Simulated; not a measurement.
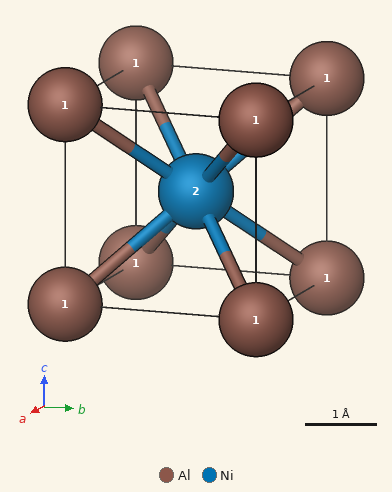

The structure (ball-and-stick view of the cell of the calculation, seen slightly off an axis; atoms are numbered from 1 in the order of the input).

Single-point calculation of AlNi

- system: AlNi (P4/mmm, 2 atoms in the cell)
- method: DFT, r2SCAN, plane waves, PAW, spin-polarised

The structure derives from a Materials Project entry. Some settings of this run were made unusual or wrong on purpose. Figures and captions count atoms from 1; the log counts them from 0 in places.

Input
```yaml
crystal:
  lattice:
    - [2.0428069415, -2.042812672, 0.0]
    - [2.0428069415, 2.042812672, 0.0]
    - [0.0, 0.0, 2.9011416492]
  atoms:
    - { symbol: Al, position: [0.0, 0.0, 0.0] }
    - { symbol: Ni, position: [0.5, 0.5, 0.5], spin: 2.0 }
basis:
  ecutwfc: 500
kpoints:
  mp_grid: { grid: [16, 16, 14] }
hamiltonian:
  xc: r2scan
scf:
  occupations: { method: gaussian, width: 5.0 }
  max_iter: 80
output:
  forces: true
  eigenvalues: true
  stress: true
magnetization:
  spin_polarized: true
```

Machine: 1 thread of Arm Neoverse V1, 24 GiB of memory available, shared host.

Launch command:
```bash
dft run input.yaml --threads 1 --pin off --max-ram 2560MiB --backend cpu --events-out ev --progress --plain --runs-dir out
```

Output
```
Warning: crystal.lattice, of which some number shows no typed digit to judge by, misses the space group found at crystal.symmetry.tolerance 1.0e-5 by more than rounding, which is why this is a warning: the operation that it misses by the most changes a squared length by the fraction 5.61e-6, and from 1e-6 on that is taken for a strain and not for rounding. The run uses the lattice that is a stretch of the typed one, with no rotation, onto the one that keeps every operation to a double's rounding (on a very oblique basis the stretch itself rounds by more); the deck's lattice vector that moved farthest moved by 4.05e-6 Å. To run the lattice as typed, set crystal.symmetry.tolerance under 5.61e-6, the least fraction by which an operation that the lattice misses changes a squared length (the same key also sets how far an atom may lie from its image, so lowering it can lose operations that the atoms keep only within it), or set crystal.symmetry.detect: false (a key that needs symmetry detection or time reversal refuses this as the deck is read). crystal.lattice made exact, in Å and degrees: [[2.0428098067520093, -2.0428098067520093, 0.0], [2.0428098067520093, 2.0428098067520093, 0.0], [0.0, 0.0, 2.9011416492]]. Pasted over the deck's crystal.lattice, beside positions in fractional coordinates, it runs the same cell (given as lengths and angles, that cell in the form's own orientation, a rigid turn of the misfit's size from the one run here, for which a checkpoint.post_process_only pass over this run's state can be refused: where this run relaxes nothing, give such a pass this deck's own crystal.lattice, as typed; behind a relaxation, as crystal.lattice, the state's own cell, identity.cell in its checkpoint.json), and a matrix so pasted ends this notice, except on a very skew basis of the lattice, where the rounding of the pasted numbers themselves can read as a misfit: the cell is then moved again, and that move is told again. The lattice as run is in this notice's lattice.as_run_ang field (Run.prep()["deck_notices"] in Python, the deck_notice line of an events file, deck_notices of dft run --dry-run=json, or deck_notices in record.json in the deck's checkpoint.write directory).
band count auto-derived: 24 (N_el = 21.0; filled up to band 11; 16 by the electrons, moments and atoms)
Engine: dft, aarch64-unknown-linux-gnu
Pseudopotentials: kind: paw
Pseudopotential: Al, paw, valence charge 3, recommended cutoff 500 eV (meta_gga), Al.paw
Pseudopotential: Ni, paw, valence charge 18, recommended cutoff 500 eV (meta_gga), Ni.paw
Functional definition: r2SCAN
  parameter k0 = 0.174
  parameter k1 = 0.065
  parameter a1 = 4.9479
  exchange = r2scan_x(k0 = k0, k1 = k1, a1 = a1)
  correlation = r2scan_c
Crystal: 2 atoms, lattice volume = 24.213 Å³
Basis set: ecut = 500 eV, 619 PW (Γ), exchange–correlation on 96×96×96 points (64 copies of the dense FFT grid, shifted against one another)
Bands: 24, of which v1, the nominal top of the filled ones, is band 11 counted from 1 (10 counted from 0)
Symmetry: 16 space group operations
Space group: P4/mmm (ITA 123), of the structure as read, at distance tolerance 2.9e-5 Å
Magnetic group: BNS 123.339 (UNI 999), of the structure as read, at distance tolerance 2.9e-5 Å
k-points: 360 of 3584
Non-local potential: Al, projectors of the file, l = 0: 2, l = 1: 2, l = 2: 1
Non-local potential: Ni, projectors of the file, l = 0: 3, l = 1: 2, l = 2: 3, l = 3: 1
PAW form: soft (Blöchl's): semilocal exchange-correlation on the pseudo side does not see the compensation charge
PAW frozen core: Al, regenerated for the run's functional (the file was generated under x = pbe(κ = 0.804, μ = 0.2195149727645171), c = pbe(β = 0.06672455060314922))
PAW frozen core: Ni, regenerated for the run's functional (the file was generated under x = pbe(κ = 0.804, μ = 0.2195149727645171), c = pbe(β = 0.06672455060314922))
PAW one-centre angular grid: Al, 302 points (default); XC on 160 Gauss nodes
PAW one-centre angular grid: Ni, 590 points (default); XC on 160 Gauss nodes
Initial density: superposition of atomic densities (chi_scale 0.1, normalization cell)
Starting moments: Σ|m| = 2 μB on 1 of 2 sites
Initial wavefunctions: pseudopotential atomic-orbital guess
Functional: x = r2scan, c = r2scan; τ floored in thin density (d = 2e-4 eV/Å³)
SCF iter   1: F=—  HF=-6391.662576 eV  |F-HF|=—  |Δ(HF+E_count)|=         —  Δρ=1.08e-1 (↑1.08e-1 ↓3.94e-2)  dr2=1.08e0  dr2_τ=1.66e-2  dr2_m=1.14e0  M=1.139 μB ∫|m|=1.173 μB  β_m=0.70  ethr=3.10e-3  ⟨swp⟩=4.1  Hψ=67779  notcnv=0
Mixer restart at iter 1: flushing history
preconditioner: auto → none  [metal: Δε(μ)=0.003 eV  Ē_g=21.180 eV  σ=5.000 eV  W_gap=0.00  n_scr=6 (ndim 8)  ℏωp=27.2 eV  f_vac=0.000  D(μ)=1.05/eV (n_scr^D=6)  sad-step TF]
SCF iter   2: F=—  HF=-6391.469971 eV  |F-HF|=—  |Δ(HF+E_count)|=   1.93e-1  Δρ=4.77e-2 (↑3.49e-2 ↓4.77e-2)  dr2=1.08e-1  dr2_τ=3.62e-3  dr2_m=3.47e-1  M=0.941 μB ∫|m|=0.986 μB  β_m=0.97  ethr=3.10e-3  ⟨swp⟩=2.0  Hψ=30576  notcnv=0  κ⁻¹=1.0e0(r=1)
SCF iter   3: F=—  HF=-6392.937853 eV  |F-HF|=—  |Δ(HF+E_count)|=         —  Δρ=1.14e-1 (↑1.14e-1 ↓8.29e-2)  dr2=2.44e-1  dr2_τ=1.07e-2  dr2_m=2.12e0  M=0.026 μB ∫|m|=0.071 μB  β_m=1.00  ethr=5.14e-4  ⟨swp⟩=2.4  Hψ=27333  notcnv=0
Mixer restart at iter 3: flushing history
SCF iter   4: F=—  HF=-6394.043208 eV  |F-HF|=—  |Δ(HF+E_count)|=    1.11e0  Δρ=1.05e-1 (↑9.64e-2 ↓1.05e-1)  dr2=6.56e0  dr2_τ=4.66e-3  dr2_m=3.94e-3  M=0.012 μB ∫|m|=0.019 μB  β_m=0.56  ethr=2.38e-4  ⟨swp⟩=2.7  Hψ=34977  notcnv=0
SCF iter   5: F=—  HF=-6393.501961 eV  |F-HF|=—  |Δ(HF+E_count)|=   5.41e-1  Δρ=5.08e-2 (↑5.08e-2 ↓4.68e-2)  dr2=1.39e0  dr2_τ=7.13e-3  dr2_m=8.83e-4  M=0.013 μB ∫|m|=0.018 μB  β_m=0.78  ethr=2.38e-4  ⟨swp⟩=3.7  Hψ=44537  notcnv=0  κ⁻¹=1.0e0(r=1)
SCF iter   6: F=—  HF=-6393.103021 eV  |F-HF|=—  |Δ(HF+E_count)|=   3.99e-1  Δρ=7.23e-3 (↑5.74e-3 ↓7.23e-3)  dr2=3.48e-2  dr2_τ=2.07e-5  dr2_m=1.41e-4  M=0.013 μB ∫|m|=0.016 μB  β_m=1.00  ethr=2.38e-4  ⟨swp⟩=2.0  Hψ=32284  notcnv=0  κ⁻¹=2.2e-4(r=2)
SCF iter   7: F=—  HF=-6393.118298 eV  |F-HF|=—  |Δ(HF+E_count)|=   1.53e-2  Δρ=3.76e-3 (↑2.73e-3 ↓3.76e-3)  dr2=8.67e-3  dr2_τ=7.42e-6  dr2_m=6.61e-5  M=0.010 μB ∫|m|=0.010 μB  β_m=0.59  ethr=1.66e-4  ⟨swp⟩=1.0  Hψ=21616  notcnv=0  κ⁻¹=1.1e-5(r=3)
SCF iter   8: F=—  HF=-6393.129657 eV  |F-HF|=—  |Δ(HF+E_count)|=   1.14e-2  Δρ=1.36e-3 (↑1.02e-3 ↓1.36e-3)  dr2=9.66e-4  dr2_τ=1.42e-6  dr2_m=9.05e-6  M=0.005 μB ∫|m|=0.005 μB  β_m=1.00  ethr=4.13e-5  ⟨swp⟩=1.1  Hψ=17483  notcnv=0  κ⁻¹=8.2e-7(r=4)
SCF iter   9: F=—  HF=-6393.132039 eV  |F-HF|=—  |Δ(HF+E_count)|=   2.38e-3  Δρ=3.19e-4 (↑1.62e-4 ↓3.19e-4)  dr2=1.12e-5  dr2_τ=1.18e-7  dr2_m=1.03e-5  M=0.002 μB ∫|m|=0.002 μB  β_m=0.65  ethr=4.60e-6  ⟨swp⟩=2.7  Hψ=24877  notcnv=0  κ⁻¹=4.3e-7(r=5)
SCF iter  10: F=—  HF=-6393.132266 eV  |F-HF|=—  |Δ(HF+E_count)|=   2.27e-4  Δρ=2.41e-4 (↑2.41e-4 ↓3.23e-5)  dr2=9.13e-6  dr2_τ=2.75e-8  dr2_m=3.59e-6  M=0.000 μB ∫|m|=0.001 μB  β_m=0.58  ethr=5.33e-8  ⟨swp⟩=2.0  Hψ=26813  notcnv=0  κ⁻¹=3.3e-8(r=6)
SCF iter  11: F=—  HF=-6393.132266 eV  |F-HF|=—  |Δ(HF+E_count)|=   1.74e-7  Δρ=4.11e-5 (↑4.11e-5 ↓3.42e-5)  dr2=7.70e-7  dr2_τ=2.61e-9  dr2_m=5.27e-9  M=0.000 μB ∫|m|=0.000 μB  β_m=1.00  ethr=4.35e-8  ⟨swp⟩=1.0  Hψ=17328  notcnv=0  κ⁻¹=6.6e-10(r=7)
SCF iter  12: F=—  HF=-6393.132269 eV  |F-HF|=—  |Δ(HF+E_count)|=   2.66e-6  Δρ=9.50e-6 (↑9.50e-6 ↓5.72e-6)  dr2=1.52e-8  dr2_τ=3.84e-10  dr2_m=3.58e-9  M=0.000 μB ∫|m|=0.000 μB  β_m=0.87  ethr=3.67e-9  ⟨swp⟩=2.0  Hψ=18000  notcnv=0  κ⁻¹=2.5e-10(r=8)
SCF iter  13: F=—  HF=-6393.132271 eV  |F-HF|=—  |Δ(HF+E_count)|=   2.02e-6  Δρ=1.54e-5 (↑1.54e-5 ↓6.26e-6)  dr2=6.63e-8  dr2_τ=7.72e-11  dr2_m=5.53e-9  M=0.000 μB ∫|m|=0.000 μB  β_m=0.97  ethr=7.23e-11  ⟨swp⟩=2.8  Hψ=30642  notcnv=0  κ⁻¹=8.0e-10(r=8)
SCF iter  14: F=—  HF=-6393.132271 eV  |F-HF|=—  |Δ(HF+E_count)|=   2.91e-7  Δρ=4.27e-6 (↑4.27e-6 ↓1.19e-6)  dr2=4.09e-9  dr2_τ=1.11e-11  dr2_m=6.26e-10  M=0.000 μB ∫|m|=0.000 μB  β_m=1.00  ethr=7.23e-11  ⟨swp⟩=2.5  Hψ=25853  notcnv=0  κ⁻¹=1.4e-8(r=8)
SCF iter  15: F=—  HF=-6393.132271 eV  |F-HF|=—  |Δ(HF+E_count)|=   2.37e-8  Δρ=1.63e-6 (↑1.63e-6 ↓6.62e-7)  dr2=7.89e-10  dr2_τ=2.40e-12  dr2_m=5.92e-11  M=0.000 μB ∫|m|=0.000 μB  β_m=0.89  ethr=1.95e-11  ⟨swp⟩=2.0  Hψ=18000  notcnv=0  κ⁻¹=2.3e-9(r=8)
SCF iter  16: F=—  HF=-6393.132271 eV  |F-HF|=—  |Δ(HF+E_count)|=   1.22e-8  Δρ=1.37e-6 (↑1.99e-7 ↓1.37e-6)  dr2=3.29e-10  dr2_τ=1.64e-12  dr2_m=1.05e-10  M=0.000 μB ∫|m|=0.000 μB  β_m=0.65  ethr=3.76e-12  ⟨swp⟩=2.3  Hψ=52711  notcnv=0  κ⁻¹=3.2e-9(r=8)
SCF iter  17: F=-6393.132271 eV  HF=-6393.132271 eV  |F-HF|=2.90e-10  |Δ(HF+E_count)|=   3.24e-9  Δρ=2.08e-7 (↑2.08e-7 ↓1.10e-7)  dr2=1.73e-12  dr2_τ=7.93e-14  dr2_m=5.56e-12  M=0.000 μB ∫|m|=0.000 μB  ethr=1.57e-12  ⟨swp⟩=3.0  Hψ=29355  notcnv=0
SCF 1 converged in 17 iterations: F = -6393.132271 eV  dr2 = 1.73e-12
  greatest PAW one-centre occupation: 1.000 electrons in one spin orbital (limit 2), on the Ni atom at site 1 (counted from 0), in its partial waves of l = 1
```

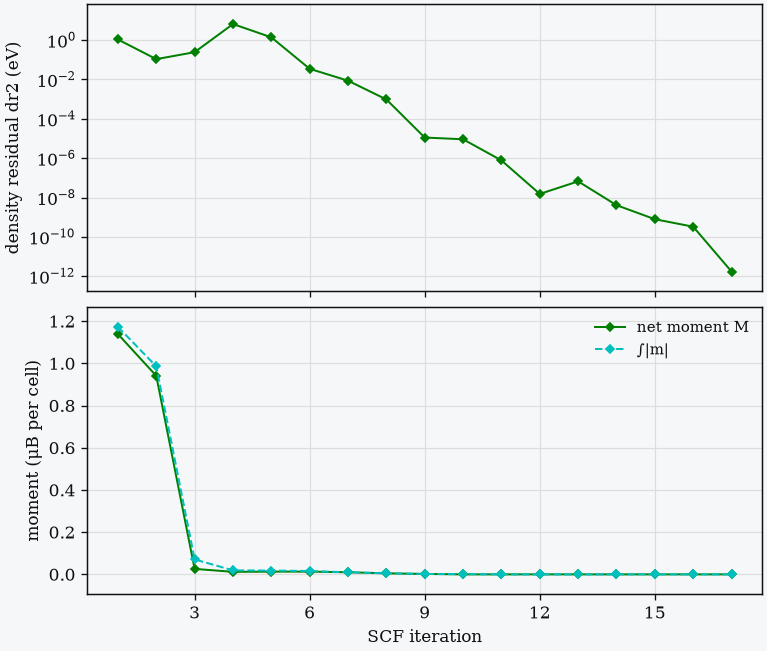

Convergence of the self-consistent field: density residual dr2 and magnetic moment against the SCF iteration. The residual falls unevenly and jumps up by a factor of two or more 3 times on the way down. The net moment goes from 1.1 to 0.0 μB per cell, and ∫|m| falls to zero.

```
WARN: the starting moments were not kept: the SCF closed with an absolute magnetisation of 6.5e-6 μB, where they sum to 2 μB in size (1 site). That is at most 0.1 of that sum. Measured as dr2_m measures the in/out step, that magnetisation stands 1.1e-10 eV from none, at or under the dr2_threshold of 1.0e-7 eV: it is no larger than a step whose dr2_m would equal this threshold. The system may hold no moment; this SCF shows only that its start led to no more than that. To try another start: raise the starting moments (crystal.atoms[].spin, magnetization.per_species, magnetization.initial_magnetization, or on a non-collinear deck that types none of these the spinor_matrix: blocks that start its atoms; where the total moment is fixed, keep their sum and leave initial_magnetization as it is; typed ones take the place of any that the run laid by itself, positive ones on a crystal's lanthanoids without a Hubbard term where scf.initial_density.shell_occupations: [] is typed) or, if the notice of its spin-set hold's release reads "site moments contracting" or "site moments show no strong build", lengthen the hold (scf.mixing.spin_hold: { on: { confirm: 4 } }). Each may lead to a state that holds a moment. A second SCF, from the converged charge density, with the starting moments and any scf.initial_density.shell_occupations laid on it anew, would have followed, and was not run: the deck does not ask for one (magnetization.retry_lost_moments is false, the default). To let it run, set magnetization.retry_lost_moments: true and run the deck again, where that key's refused combinations let it; where memory then withholds it, that run's warning says so.
this state was not tested for a lower state beside it, because the mixer in use, unlike msr1, does not test its closes by its own steps (another_mixer; see scf.mixing.algorithm and scf.lower_state_search)
SCF converged after 17 iterations
Magnetization: 0.0000 μB (10.5000 up, 10.5000 down)
Absolute magnetization: 0.0000 μB (∫|ρ↑−ρ↓|, with the PAW one-centre terms)
Spin contamination: 0.0000 ħ² per cell (⟨S²⟩ above its minimum at these occupations)
Per-site moments (μB) at R_I (Å): [(-6.84575396748741e-8, 1.0334938378396379), (5.770656986123558e-6, 1.0334938378396379)]
Free energy (F): -6393.132271 eV
Harris-Foulkes:  -6393.132271 eV  (|F-HF|=2.90e-10)
Internal energy: -6380.458251 eV  (E = F + TS)
E sigma→0 (E₀):  -6386.795261 eV
Entropy (-TS):   -12.674020 eV (-6337.010 meV/atom)
Fermi energy:    14.602504 eV
--- Per-component energies (eV) ---
  E_band       = -379.683559
  E_kinetic    = 308.263962
  E_local      = -4438.978318  (includes V_loc(G=0)·N_el)
  E_nonlocal   = 648.027385
  E_hartree    = 1899.103121
  E_xc         = -116.756412
  E_vxc        = -150.281678  (∫ρ·V_xc dr)
  E_paw        = -2112.863995  (= ΣΔE_a)
  E_vpaw       = -555.197760  (= ΣTr[D̂ρ^β])
  E_aug_tail   = 0.000235  (compensation charges beyond the density's cutoff)
  E_vtau       = 10.276486  (kinetic-family band-sum trace: ∫τ·v_τ [+ j·A + Jᵃ·Aᵃ] dr)
  E_ewald      = -2566.894051
  E_core_change = -0.360177  (= ΣΔE_core)
  E_smearing   = -12.674020  (= −TS)
  E_closure    = 0.000000  (closes the sum)
  Σ components = -6393.132271   (vs F -6393.132271, Δ=0.00e0)
--- Forces (eV/Å), atoms counted from 1 ---
  atom   1  Al    -0.00000000    -0.00000000     0.00000000
  atom   2  Ni     0.00000000     0.00000000    -0.00000000
  max |Σ_I F_I| component: 1.44e-28 eV/Å
--- Stress (GPa, compression-positive) ---
       37.733889      -0.000000       0.000000
        0.000000      37.733889       0.000000
        0.000000       0.000000      37.809984
  P = ⅓ Tr σ = 37.7593 GPa (377.593 kbar)
--- Band table (eV; the first three rows and the last of 720) ---
  k-point 0 ↑: bands = ["-94.7353", "-53.6222", "-53.6211", "-53.6211", "1.9927", "9.3405", "9.3422", "10.8520", "10.8520", "10.8616", "19.3582", "19.5182", "19.5182", "21.7942", "21.8410", "28.3281", "35.3861", "35.3861", "35.4928", "37.8785", "37.9753", "37.9753", "39.5132", "39.6155"]
  k-point 1 ↑: bands = ["-94.7353", "-53.6232", "-53.6210", "-53.6210", "2.0905", "9.3438", "9.3607", "10.8184", "10.8184", "10.8652", "18.2248", "19.6400", "19.6400", "21.8614", "22.8345", "28.6518", "34.3043", "34.3043", "35.5094", "36.3000", "38.1708", "38.6513", "38.6513", "40.5168"]
  k-point 2 ↑: bands = ["-94.7351", "-53.6262", "-53.6208", "-53.6208", "2.3823", "9.3378", "9.4132", "10.7268", "10.7268", "10.8754", "16.4405", "19.9969", "19.9969", "21.9218", "24.2830", "29.6864", "32.5231", "32.5231", "34.3578", "35.5571", "36.5698", "39.2805", "39.2805", "42.3158"]
  k-point 359 ↓: bands = ["-94.7314", "-53.6393", "-53.6393", "-53.6392", "8.6765", "8.6810", "8.6810", "11.3605", "11.3711", "15.5126", "15.5155", "15.5155", "17.8184", "17.8184", "17.8600", "18.2630", "21.3436", "42.3459", "42.4727", "46.0737", "46.0737", "46.2122", "51.4216", "51.6257"]
```

Outcome

| quantity | value |
| --- | --- |
| outcome | converged |
| space group (tolerance 0.01 Å) | P4/mmm (123) |
| electrons treated | 21 |
| free energy | −6393.1323 eV |
| Fermi energy | 14.603 eV |
| gap on the k-point mesh | none (metallic) |
| net moment of the cell | 0.00 μB |
| integrated absolute moment | 0.00 μB |
| pressure | 37.76 GPa |
| largest force (length of the vector) | under 0.001 eV/Å |
| wall time | 99 s |
| peak memory | 0.71 GiB |

The input was spoiled on purpose: a smearing of electronvolts (`scf.occupations`). So wide a smearing fills empty bands and washes out gaps and moments. The program still converged, but the numbers can't be taken as results for the intended system. Warnings of the run: some starting moments were not kept; the state was not tested for a lower one; the structure was made exactly symmetric.
